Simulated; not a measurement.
# Rb on the Mg site in MgSc₂S₄: how the atoms around it move

Rb on the Mg site in MgSc₂S₄, a crystal with space group Fd3̄m: neutral, in a supercell of 56 atoms whose total spin moment was set to 1 μB. The atoms were relaxed with PBEsol.

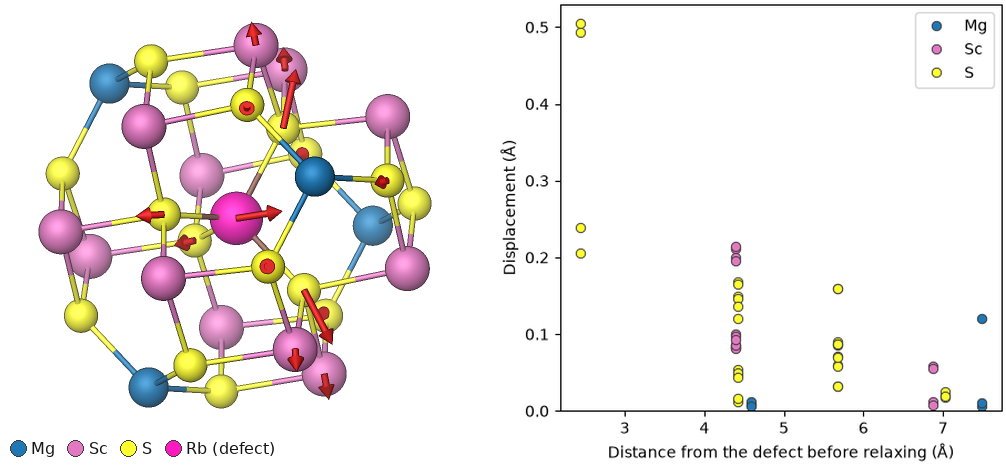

Left: the surroundings of the defect before relaxing, with arrows 3 times as long as the displacements. Right: how far each other atom moves.

The nearest neighbours of the Rb atom are four S. Their distance from it grows from 2.44 to 2.81 Å on average. They don't all do so alike: afterwards they lie between 2.73 and 2.89 Å away. Rb itself leaves the site's centre by 0.39 Å. The largest displacement of another atom is 0.50 Å; beyond 5.3 Å, half the shortest distance between a defect and its periodic image, no atom moves by more than 0.16 Å.

Cost of the run (relaxation of atoms, PBEsol, spin-polarised, RbMg7Sc16S32, 56 atoms, k-mesh 1×1×1, cutoff 420 eV): 2.8 min of wall time on 4 threads of Intel Xeon 6975P-C (Granite Rapids), shared host.
